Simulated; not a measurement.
# From density of states to photoemission: RbScS₂

RbScS₂, trigonal, space group R3̄m (No. 166); a = 3.830 Å and c = 22.656 Å. Calculated with the PBEsol functional (a plane-wave cutoff of 420 eV and 8 × 8 × 8 k-points); the density of states was taken on 14 × 14 × 14 k-points. Each shell's density of states is weighted with its atomic cross section and its angular factor (unpolarised light, analyser at 60°) and broadened (Gaussian of 0.15 eV, Lorentzian of 0.05 eV growing by 0.05 eV per eV of depth).

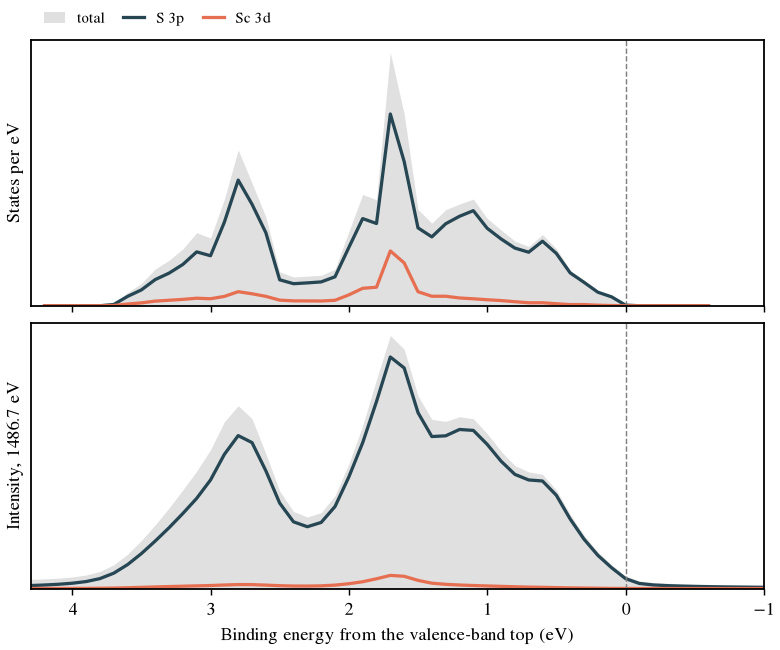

Of the filled states in the plot 12 % are Sc 3d, but they give 3 % of the intensity that these states yield at 1486.7 eV, since their cross section per electron is small. In the plot the spectrum peaks at 1.7 eV (S 3p, 91 %) and 2.8 eV (S 3p, 83 %). Other strong lines lie outside the plot: Rb 4p at 10.2 eV, S 3s at 11.3 eV and Sc 3p at 27.4 eV.

The levels are Kohn–Sham ones, so measured peaks can lie elsewhere, and satellites and background are missing.

The run (SCF, bands and DOS, PBEsol, RbScS2, 4 atoms, k-mesh 8×8×8, cutoff 420 eV, dense mesh 14×14×14) took 8.7 s on 4 threads of Arm Neoverse V2, shared host.
